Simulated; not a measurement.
# Density of states of Al₂Cu by LDA and PBEsol

Khatyrkite (Al₂Cu) (space group I4/mcm, No. 140), with a = 6.067 Å and c = 4.877 Å. The same cell was run with LDA and PBEsol. Each set counts from its own Fermi level. Curves are smoothed (Gaussian, σ = 0.1 eV).

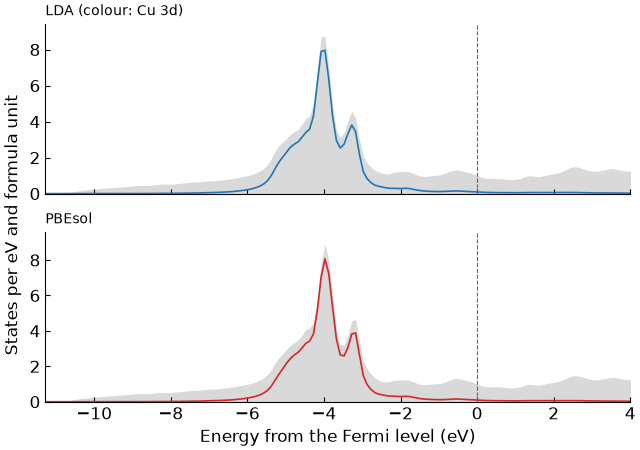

Means are taken over the group of filled bands that holds most of a shell.

| level | states at the Fermi level (per eV and formula unit) | mean energy of filled Cu 3d (eV) |
| --- | --- | --- |
| LDA | 1.0 | −4.01 |
| PBEsol | 1.0 | −3.96 |

The mean energies in the table differ by less than 0.1 eV.

Values given without a source come from calculations.

Wall times of the underlying runs (SCF, bands and DOS, Al2Cu, 6 atoms, k-mesh 10×10×10, cutoff 420 eV, dense mesh 16×16×16), all on 4 threads of Intel Xeon Platinum 8488C (Sapphire Rapids), shared host:

| level | wall time |
| --- | --- |
| LDA | 12 s |
| PBEsol | 11 s |
